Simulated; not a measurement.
# Single-point calculation of Fe3Si

The run: single-point calculation of Fe3Si (Fm-3m, 4 atoms in the cell). Method and program: DFT r2SCAN, scalar-relativistic, plane waves, PAW, spin-polarised.

The structure derives from an entry of the Crystallography Open Database. Figures and captions count atoms from 1; the log counts them from 0 in places.

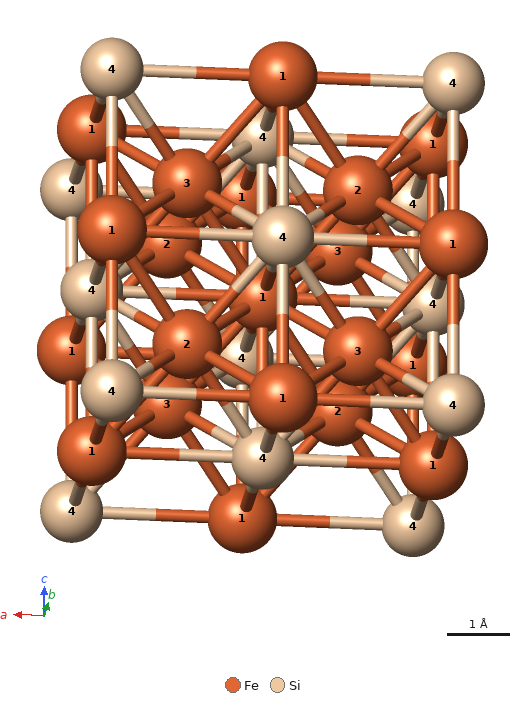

**Figure 1.** The structure (ball-and-stick view of the cell 4 times as large as that of the calculation, set on its symmetry axes, seen at an oblique angle; atoms are numbered from 1 in the order of the input).

Input:
```yaml
crystal:
  lattice:
    - [0.0, 2.7759271322, 2.7759271322]
    - [2.7759271322, 0.0, 2.7759271322]
    - [2.7759271322, 2.7759271322, 0.0]
  atoms:
    - { symbol: Fe, position: [0.5, 0.5, 0.5], spin: 2.89 }
    - { symbol: Fe, position: [0.25, 0.25, 0.25], spin: 2.23 }
    - { symbol: Fe, position: [0.75, 0.75, 0.75], spin: 2.23 }
    - { symbol: Si, position: [0.0, 0.0, 0.0] }
basis:
  ecutwfc: 500
  ecutrho_ratio: 4
kpoints:
  mp_grid: { grid: [12, 12, 12] }
hamiltonian:
  xc: r2scan
scf:
  occupations: { method: gaussian, width: 0.05 }
output:
  forces: true
  stress: true
  eigenvalues: true
  populations: true
magnetization:
  spin_polarized: true
```

Run on 2 threads of Intel Xeon @ 2.50GHz (Skylake/Cascade Lake), 189 GiB of memory available, shared host.

Launched with:
```bash
dft run input.yaml --threads 2 --pin off --max-ram 5120MiB --backend cpu --events-out ev --progress --plain --runs-dir out
```

Log:
```
Engine: dft, x86_64-unknown-linux-gnu
Pseudopotentials: kind: paw
Pseudopotential: Fe, paw, valence charge 16, recommended cutoff 500 eV (meta_gga), Fe.paw
Pseudopotential: Si, paw, valence charge 4, recommended cutoff 500 eV (meta_gga), Si.paw
Functional definition: r2SCAN
  parameter k0 = 0.174
  parameter k1 = 0.065
  parameter a1 = 4.9479
  exchange = r2scan_x(k0 = k0, k1 = k1, a1 = a1)
  correlation = r2scan_c
Crystal: 4 atoms, lattice volume = 42.781 Å³
Basis set: ecut = 500 eV, 1067 PW (Γ), exchange–correlation on 120×120×120 points (64 copies of the dense FFT grid, shifted against one another)
Bands: 36, of which v1, the nominal top of the filled ones, is band 26 counted from 1 (25 counted from 0)
Symmetry: 48 space group operations
Space group: Fm-3m (ITA 225), of the structure as read, at distance tolerance 3.5e-5 Å
Magnetic group: BNS 225.116 (UNI 1618), of the structure as read, at distance tolerance 3.5e-5 Å
k-points: 72 of 1728
Non-local potential: Fe, projectors of the file, l = 0: 3, l = 1: 2, l = 2: 3, l = 3: 1
Non-local potential: Si, projectors of the file, l = 0: 2, l = 1: 2, l = 2: 2
PAW form: soft (Blöchl's): semilocal exchange-correlation on the pseudo side does not see the compensation charge
PAW frozen core: Fe, regenerated for the run's functional (the file was generated under x = pbe(κ = 0.804, μ = 0.2195149727645171), c = pbe(β = 0.06672455060314922))
PAW frozen core: Si, regenerated for the run's functional (the file was generated under x = pbe(κ = 0.804, μ = 0.2195149727645171), c = pbe(β = 0.06672455060314922))
PAW one-centre angular grid: Fe, 590 points (default); XC on 160 Gauss nodes
PAW one-centre angular grid: Si, 302 points (default); XC on 160 Gauss nodes
Initial density: superposition of atomic densities (chi_scale 0.1, normalization cell)
Starting moments: Σ|m| = 7.35 μB on 3 of 4 sites
Initial wavefunctions: pseudopotential atomic-orbital guess
Functional: x = r2scan, c = r2scan; τ floored in thin density (d = 2e-4 eV/Å³)
SCF iter   1: F=—  HF=-14094.962987 eV  |F-HF|=—  |Δ(HF+E_count)|=         —  Δρ=7.38e-2 (↑3.48e-2 ↓7.38e-2)  dr2=2.98e0  dr2_τ=2.95e-2  dr2_m=2.58e-1  M=6.696 μB ∫|m|=7.066 μB  β_m=1.00  ethr=3.10e-3  ⟨swp⟩=5.7  Hψ=19326  notcnv=0  defer=2
Mixer restart at iter 1: flushing history
preconditioner: auto → Kerker (q_TF=auto, 2.818 Å⁻¹)  [metal: Δε(μ)=0.015 eV  Ē_g=8.406 eV  σ=0.050 eV  W_gap=0.16  n_scr=14 (ndim 8)  ℏωp=30.0 eV  f_vac=0.000  D(μ)=3.04/eV (n_scr^D=26)]
spin=Collinear: Kerker preconditioning applied to the charge; magnetization (m = ρ↑ − ρ↓) channel mixes plain (no charge-response kernel on spin).
SCF iter   2: F=—  HF=-14094.849634 eV  |F-HF|=—  |Δ(HF+E_count)|=   1.13e-1  Δρ=2.68e-2 (↑1.16e-2 ↓2.68e-2)  dr2=3.73e-1  dr2_τ=1.09e-2  dr2_m=4.90e-2  M=6.619 μB ∫|m|=7.269 μB  β_m=1.00  ethr=3.10e-3  ⟨swp⟩=3.1  Hψ=10295  notcnv=0  defer=367  κ⁻¹=1.0e0(r=1)
SCF iter   3: F=—  HF=-14095.958147 eV  |F-HF|=—  |Δ(HF+E_count)|=    1.11e0  Δρ=1.11e-2 (↑1.09e-2 ↓1.11e-2)  dr2=2.14e-1  dr2_τ=6.15e-4  dr2_m=2.44e-4  M=6.566 μB ∫|m|=7.330 μB  β_m=1.00  ethr=7.18e-4  ⟨swp⟩=2.3  Hψ=7305  notcnv=0  defer=368  κ⁻¹=3.2e-2(r=2)
SCF iter   4: F=—  HF=-14096.646974 eV  |F-HF|=—  |Δ(HF+E_count)|=         —  Δρ=9.79e-3 (↑9.16e-3 ↓9.79e-3)  dr2=1.81e-1  dr2_τ=3.15e-4  dr2_m=1.07e-3  M=6.515 μB ∫|m|=7.292 μB  β_m=1.00  ethr=4.12e-4  ⟨swp⟩=2.8  Hψ=7765  notcnv=0  defer=372
Mixer restart at iter 4: flushing history
SCF iter   5: F=—  HF=-14096.956873 eV  |F-HF|=—  |Δ(HF+E_count)|=         —  Δρ=1.19e-2 (↑8.17e-3 ↓1.19e-2)  dr2=2.20e-1  dr2_τ=5.82e-4  dr2_m=5.20e-3  M=6.385 μB ∫|m|=7.214 μB  β_m=1.00  ethr=3.49e-4  ⟨swp⟩=2.5  Hψ=6682  notcnv=0  defer=372
Mixer restart at iter 5: flushing history
SCF iter   6: F=—  HF=-14097.230507 eV  |F-HF|=—  |Δ(HF+E_count)|=   2.74e-1  Δρ=9.91e-3 (↑6.78e-3 ↓9.91e-3)  dr2=1.60e-1  dr2_τ=4.08e-4  dr2_m=3.83e-3  M=6.301 μB ∫|m|=7.150 μB  β_m=1.00  ethr=3.49e-4  ⟨swp⟩=2.4  Hψ=6748  notcnv=0  defer=371  κ⁻¹=1.0e0(r=1)
SCF iter   7: F=—  HF=-14097.354343 eV  |F-HF|=—  |Δ(HF+E_count)|=   1.24e-1  Δρ=6.23e-3 (↑5.29e-3 ↓6.23e-3)  dr2=8.77e-3  dr2_τ=5.18e-4  dr2_m=8.67e-3  M=6.058 μB ∫|m|=6.940 μB  β_m=1.00  ethr=3.08e-4  ⟨swp⟩=3.0  Hψ=11059  notcnv=0  defer=369  κ⁻¹=3.5e-3(r=2)
SCF iter   8: F=—  HF=-14097.426110 eV  |F-HF|=—  |Δ(HF+E_count)|=   7.18e-2  Δρ=3.47e-3 (↑2.68e-3 ↓3.47e-3)  dr2=4.86e-3  dr2_τ=1.96e-4  dr2_m=1.15e-3  M=6.085 μB ∫|m|=6.952 μB  β_m=1.00  ethr=1.69e-5  ⟨swp⟩=2.0  Hψ=10911  notcnv=0  defer=366  κ⁻¹=2.6e-3(r=3)
SCF iter   9: F=—  HF=-14097.499834 eV  |F-HF|=—  |Δ(HF+E_count)|=   7.37e-2  Δρ=2.42e-3 (↑2.42e-3 ↓1.11e-3)  dr2=1.30e-3  dr2_τ=2.68e-5  dr2_m=5.77e-4  M=6.119 μB ∫|m|=6.965 μB  β_m=1.00  ethr=9.35e-6  ⟨swp⟩=2.6  Hψ=10433  notcnv=0  defer=366  κ⁻¹=1.2e-3(r=4)
SCF iter  10: F=—  HF=-14097.515262 eV  |F-HF|=—  |Δ(HF+E_count)|=   1.54e-2  Δρ=1.79e-3 (↑1.79e-3 ↓6.44e-4)  dr2=9.53e-4  dr2_τ=1.28e-5  dr2_m=2.79e-4  M=6.130 μB ∫|m|=6.974 μB  β_m=1.00  ethr=2.50e-6  ⟨swp⟩=2.0  Hψ=9928  notcnv=0  defer=366  κ⁻¹=4.9e-5(r=5)
SCF iter  11: F=—  HF=-14097.516892 eV  |F-HF|=—  |Δ(HF+E_count)|=   1.63e-3  Δρ=7.05e-4 (↑4.86e-4 ↓7.05e-4)  dr2=1.31e-4  dr2_τ=1.08e-5  dr2_m=9.99e-5  M=6.128 μB ∫|m|=6.974 μB  β_m=1.00  ethr=1.83e-6  ⟨swp⟩=2.0  Hψ=8888  notcnv=0  defer=366  κ⁻¹=3.8e-5(r=6)
SCF iter  12: F=—  HF=-14097.517544 eV  |F-HF|=—  |Δ(HF+E_count)|=   6.52e-4  Δρ=5.48e-4 (↑5.48e-4 ↓3.44e-4)  dr2=3.44e-5  dr2_τ=2.42e-6  dr2_m=7.24e-5  M=6.131 μB ∫|m|=6.975 μB  β_m=1.00  ethr=2.52e-7  ⟨swp⟩=2.0  Hψ=9210  notcnv=0  defer=366  κ⁻¹=3.4e-5(r=7)
SCF iter  13: F=—  HF=-14097.517654 eV  |F-HF|=—  |Δ(HF+E_count)|=   1.09e-4  Δρ=1.02e-4 (↑9.65e-5 ↓1.02e-4)  dr2=1.02e-5  dr2_τ=1.02e-7  dr2_m=1.44e-7  M=6.132 μB ∫|m|=6.975 μB  β_m=1.00  ethr=6.62e-8  ⟨swp⟩=2.0  Hψ=8897  notcnv=0  defer=366  κ⁻¹=6.9e-6(r=8)
SCF iter  14: F=—  HF=-14097.517662 eV  |F-HF|=—  |Δ(HF+E_count)|=   8.27e-6  Δρ=1.24e-4 (↑1.24e-4 ↓6.14e-5)  dr2=3.60e-6  dr2_τ=6.02e-8  dr2_m=2.41e-6  M=6.132 μB ∫|m|=6.975 μB  β_m=1.00  ethr=1.97e-8  ⟨swp⟩=2.0  Hψ=8776  notcnv=0  defer=366  κ⁻¹=5.4e-6(r=8)
SCF iter  15: F=—  HF=-14097.517664 eV  |F-HF|=—  |Δ(HF+E_count)|=   1.86e-6  Δρ=1.77e-5 (↑1.77e-5 ↓1.67e-5)  dr2=1.47e-7  dr2_τ=3.86e-9  dr2_m=6.41e-9  M=6.132 μB ∫|m|=6.975 μB  β_m=1.00  ethr=6.93e-9  ⟨swp⟩=2.0  Hψ=8921  notcnv=0  defer=366  κ⁻¹=1.1e-5(r=8)
SCF iter  16: F=—  HF=-14097.517665 eV  |F-HF|=—  |Δ(HF+E_count)|=   6.34e-7  Δρ=1.66e-5 (↑9.70e-6 ↓1.66e-5)  dr2=1.20e-7  dr2_τ=2.44e-9  dr2_m=1.02e-8  M=6.132 μB ∫|m|=6.975 μB  β_m=1.00  ethr=2.82e-10  ⟨swp⟩=2.0  Hψ=8924  notcnv=0  defer=366  κ⁻¹=1.1e-6(r=8)
SCF iter  17: F=—  HF=-14097.517665 eV  |F-HF|=—  |Δ(HF+E_count)|=   3.58e-7  Δρ=1.46e-5 (↑9.10e-6 ↓1.46e-5)  dr2=1.13e-7  dr2_τ=1.64e-9  dr2_m=7.38e-9  M=6.132 μB ∫|m|=6.975 μB  β_m=1.00  ethr=2.31e-10  ⟨swp⟩=2.1  Hψ=6418  notcnv=0  defer=366  κ⁻¹=1.4e-6(r=8)
SCF iter  18: F=—  HF=-14097.517665 eV  |F-HF|=—  |Δ(HF+E_count)|=   2.00e-7  Δρ=1.59e-5 (↑9.95e-6 ↓1.59e-5)  dr2=1.23e-7  dr2_τ=2.07e-9  dr2_m=8.83e-9  M=6.132 μB ∫|m|=6.975 μB  β_m=1.00  ethr=2.17e-10  ⟨swp⟩=1.0  Hψ=5184  notcnv=0  defer=366  κ⁻¹=2.3e-7(r=8)
SCF iter  19: F=—  HF=-14097.517666 eV  |F-HF|=—  |Δ(HF+E_count)|=   9.13e-7  Δρ=3.02e-6 (↑3.02e-6 ↓2.67e-6)  dr2=4.61e-9  dr2_τ=1.38e-10  dr2_m=2.31e-10  M=6.132 μB ∫|m|=6.975 μB  β_m=1.00  ethr=2.17e-10  ⟨swp⟩=2.3  Hψ=8975  notcnv=0  defer=366  κ⁻¹=1.4e-7(r=8)
SCF iter  20: F=-14097.517666 eV  HF=-14097.517666 eV  |F-HF|=3.04e-8  |Δ(HF+E_count)|=  3.42e-10  Δρ=5.66e-6 (↑4.51e-6 ↓5.66e-6)  dr2=5.24e-8  dr2_τ=1.15e-10  dr2_m=2.04e-10  M=6.132 μB ∫|m|=6.975 μB  ethr=8.86e-12  ⟨swp⟩=7.1  Hψ=20150  notcnv=0
SCF 1 converged in 20 iterations: F = -14097.517666 eV  dr2 = 5.24e-8
  greatest PAW one-centre occupation: 1.005 electrons in one spin orbital (limit 2), on the Fe atom at site 0 (counted from 0), in its partial waves of l = 1
```

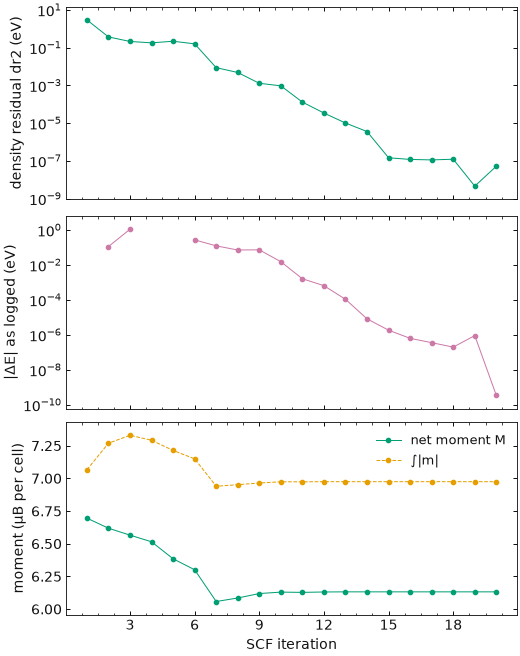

**Figure 2.** Convergence of the self-consistent field: density residual dr2, size of the energy change and magnetic moment against the SCF iteration. The residual comes down, with one marked jump up, by a factor of about 10, at step 20. The net moment goes from 6.7 to 6.1 μB per cell.

```
this state was not tested for a lower state beside it, because the mixer in use, unlike msr1, does not test its closes by its own steps (another_mixer; see scf.mixing.algorithm and scf.lower_state_search)
SCF converged after 20 iterations
Magnetization: 6.1323 μB (29.0661 up, 22.9339 down)
Absolute magnetization: 6.9764 μB (∫|ρ↑−ρ↓|, with the PAW one-centre terms)
Spin contamination: 0.1978 ħ² per cell (⟨S²⟩ above its minimum at these occupations)
Per-site moments (μB) at R_I (Å): [(2.6182463346809586, 0.9916596589101195), (1.9439302521452277, 0.9916596589101195), (1.9439302521452266, 0.9916596589101195), (-0.09400773912030942, 0.9916596589101195)]
Free energy (F): -14097.517666 eV
Harris-Foulkes:  -14097.517666 eV  (|F-HF|=3.04e-8)
Internal energy: -14097.514262 eV  (E = F + TS)
E sigma→0 (E₀):  -14097.515964 eV
Entropy (-TS):   -0.003403 eV (-0.851 meV/atom)
Fermi energy:    18.761397 eV
--- Per-component energies (eV) ---
  E_band       = -648.611288
  E_kinetic    = 1107.498131
  E_local      = -6929.929916  (includes V_loc(G=0)·N_el)
  E_nonlocal   = 686.547047
  E_hartree    = 2988.126815
  E_xc         = -396.706791
  E_vxc        = -562.950487  (∫ρ·V_xc dr)
  E_paw        = -4654.983216  (= ΣΔE_a)
  E_vpaw       = -965.122725  (= ΣTr[D̂ρ^β])
  E_aug_tail   = 0.000801  (compensation charges beyond the density's cutoff)
  E_vtau       = 39.092615  (kinetic-family band-sum trace: ∫τ·v_τ [+ j·A + Jᵃ·Aᵃ] dr)
  E_ewald      = -6897.122276
  E_core_change = -0.944858  (= ΣΔE_core)
  E_smearing   = -0.003403  (= −TS)
  E_closure    = 0.000000  (closes the sum)
  Σ components = -14097.517666   (vs F -14097.517666, Δ=0.00e0)
--- Forces (eV/Å), atoms counted from 1 ---
  atom   1  Fe     0.00000000    -0.00000000    -0.00000000
  atom   2  Fe     0.00000000     0.00000000    -0.00000000
  atom   3  Fe    -0.00000000     0.00000000     0.00000000
  atom   4  Si    -0.00000000     0.00000000    -0.00000000
  max |Σ_I F_I| component: 4.63e-17 eV/Å
--- Stress (GPa, compression-positive) ---
        6.635792       0.000000       0.000000
       -0.000000       6.635792      -0.000000
        0.000000      -0.000000       6.635792
  P = ⅓ Tr σ = 6.6358 GPa (66.358 kbar)
--- Band table (eV; the first three rows and the last of 144) ---
  k-point 0 ↑: bands = ["-73.5686", "-72.7226", "-72.7053", "-38.2938", "-38.2938", "-38.2938", "-37.4806", "-37.4806", "-37.4806", "-37.3913", "-37.3913", "-37.3913", "6.4354", "13.4150", "13.4150", "13.7159", "13.7159", "13.7159", "15.0623", "15.0623", "15.0623", "16.9059", "16.9059", "17.4169", "17.4169", "17.4169", "17.7083", "17.7083", "23.0381", "23.0381", "23.0381", "23.2058", "24.3858", "24.3858", "24.3858", "28.3173"]
  k-point 1 ↑: bands = ["-73.5684", "-72.7225", "-72.7057", "-38.2944", "-38.2944", "-38.2939", "-37.4789", "-37.4789", "-37.4773", "-37.3948", "-37.3924", "-37.3924", "6.5393", "13.3226", "13.3226", "13.6294", "13.8837", "13.8837", "15.0487", "15.0521", "15.0521", "16.8940", "16.8940", "17.2934", "17.3210", "17.3210", "17.7387", "17.7387", "22.2352", "22.9180", "22.9180", "23.5473", "24.5062", "24.5062", "24.5427", "27.9853"]
  k-point 2 ↑: bands = ["-73.5677", "-72.7220", "-72.7068", "-38.2962", "-38.2962", "-38.2941", "-37.4740", "-37.4740", "-37.4686", "-37.4045", "-37.3956", "-37.3956", "6.8447", "13.2235", "13.2235", "13.3829", "14.1926", "14.1926", "14.9586", "15.0318", "15.0318", "16.8487", "16.8487", "17.0306", "17.1294", "17.1294", "17.7555", "17.7555", "21.1351", "22.6954", "22.6954", "23.3291", "24.5926", "24.5926", "25.3532", "27.7105"]
  k-point 71 ↓: bands = ["-69.7409", "-69.7409", "-69.4730", "-34.6764", "-34.5789", "-34.5789", "-34.5653", "-34.4496", "-34.4496", "-34.1748", "-34.1748", "-34.1346", "9.5097", "12.6859", "12.6859", "13.7375", "15.9072", "16.9639", "16.9639", "17.2682", "18.0131", "18.0131", "18.0727", "18.9897", "20.1206", "20.1206", "20.6255", "20.6597", "21.0009", "21.3058", "21.3058", "26.1503", "27.2142", "27.6295", "27.6295", "31.9757"]
--- Löwdin populations: 4 sites ---
  site symbol       q [e]    m [muB]
     0     Fe     15.5283     2.6451
     1     Fe     15.6865     1.9670
     2     Fe     15.6865     1.9670
     3     Si      4.4444    -0.2225
  spilling = 0.012582 (of n_electrons = 52.000000)
```

File populations.tsv:
```
# site	symbol	l	j	q_up	q_dn
# orbitals = lowdin
# n_electrons = 52.000000
# spilling = 0.012582
0	Fe	0_3S	-	0.989192	0.989816
0	Fe	0_4S	-	0.348477	0.391360
0	Fe	1_3P	-	2.997529	2.997160
0	Fe	2_3D	-	4.751480	2.063275
1	Fe	0_3S	-	0.986922	0.987638
1	Fe	0_4S	-	0.303211	0.323912
1	Fe	1_3P	-	2.996688	2.997009
1	Fe	2_3D	-	4.539915	2.551226
2	Fe	0_3S	-	0.986922	0.987638
2	Fe	0_4S	-	0.303211	0.323912
2	Fe	1_3P	-	2.996688	2.997009
2	Fe	2_3D	-	4.539915	2.551226
3	Si	0_3S	-	0.643198	0.643398
3	Si	1_3P	-	1.467763	1.690066
```

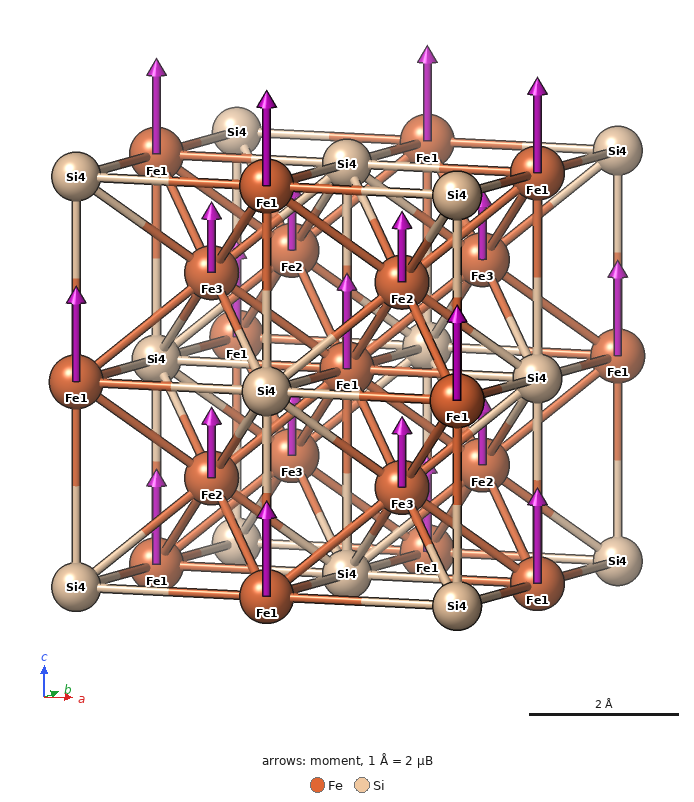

**Figure 3.** Magnetic moments of the sites as pink arrows (ball-and-stick view of the cell 4 times as large as that of the calculation, set on its symmetry axes, seen slightly off an axis; atoms are numbered from 1 in the order of the input); small moments hardly show. The run is collinear, so the axis drawn is arbitrary. Site moments: Fe1 (2.62 μB); Fe2, Fe3 (1.94 μB); Si4 (−0.09 μB). They are counted near the atoms and needn't add up to the moment of the cell.

Results in brief:

- outcome: converged
- space group (tolerance 0.01 Å): Fm-3m (225)
- electrons treated: 52
- free energy: −14097.5177 eV
- Fermi energy: 18.761 eV
- gap on the k-point mesh: none (metallic)
- net moment of the cell: 6.13 μB
- integrated absolute moment: 6.98 μB
- pressure: 6.64 GPa
- largest force (length of the vector): under 0.001 eV/Å
- wall time: 58 s (CPU time 1.7 min)
- peak memory: 0.68 GiB

Notes:

Warnings of the run: the state was not tested for a lower one. The cell is under a pressure of 6.6 GPa at this level, so it is not at its equilibrium volume.
